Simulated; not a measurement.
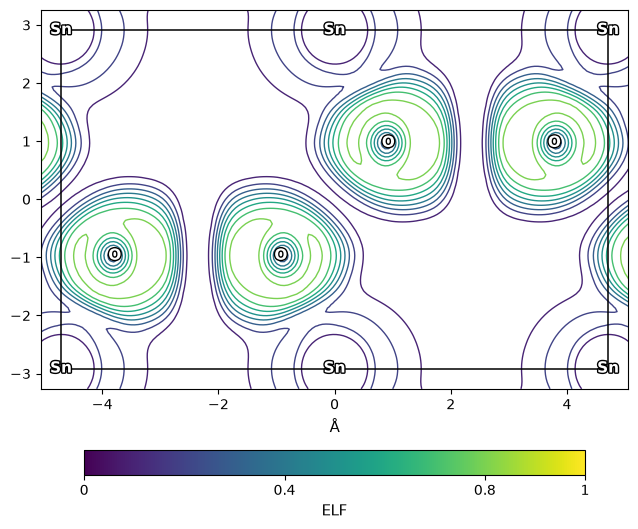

Figure. SnO$_{2}$. Electron localisation function on the (110) plane of the conventional cell.

Space group P6₃/mmc; a structure from a database of computed crystals, not necessarily the ambient phase; changed on purpose from its base cell (shift of O3 along [0 0 1], its symmetry partners moved alike: +0.000 A in the relaxed cell; c/a of the conventional cell at fixed volume 2.7995); computed pressure about −7 GPa in this cell.

Method: DFT PBE+D3(BJ), scalar-relativistic, plane waves, PAW.

The calculation's input:

```
crystal:
  lattice:
    - [3.363767367, 0.0, 0.0]
    - [-1.6818836835, 2.9131079923, 0.0]
    - [0.0, 0.0, 9.416866744]
  atoms:
    - { symbol: Sn, position: [0.0, 0.0, 0.5] }
    - { symbol: Sn, position: [0.0, 0.0, 0.0] }
    - { symbol: O, position: [0.6666666667, 0.3333333333, 0.4017901367] }
    - { symbol: O, position: [0.6666666667, 0.3333333333, 0.0982098633] }
    - { symbol: O, position: [0.3333333333, 0.6666666667, 0.5982098633] }
    - { symbol: O, position: [0.3333333333, 0.6666666667, 0.9017901367] }
basis:
  ecutwfc: 520.0
kpoints:
  mp_grid: { grid: [12, 12, 4] }
hamiltonian:
  xc: pbe
  dispersion: d3bj
scf:
  occupations: { method: gaussian, width: 0.05 }
output:
  forces: true
  stress: true
  eigenvalues: true
  write_density: true
  write_potential: true
  elf: true
  volumetric_format: npy
```

Command:

```sh
dft run input.yaml --threads 1 --pin off --max-ram 2048MiB --backend cpu --events-out ev --progress --plain --runs-dir out
```

Below, planes, directions and counts refer to the conventional cell (a = 3.36 Å, b = 3.36 Å, c = 9.42 Å, α = 90.00°, β = 90.00°, γ = 120.00°).

### Interpret the plot.

The plane passes through Sn and O nuclei. Sn–O (2.15 Å): the ELF peaks at about 0.80 in the valence shell of O, 0.6 Å from its nucleus, and is about 0.25 at the midpoint (no localised pair shows between them).

### Metal or insulator at this level of theory?

It is gapped, with a Kohn–Sham gap of 0.89 eV on the k-point mesh, an upper bound to the gap of this method.

Cost: the PBE+D3(BJ) single point behind this (6 atoms in its input) took 4.6 s on one thread of AMD EPYC 9R45 (Zen 5). The host was shared with other jobs. The program was a development build.
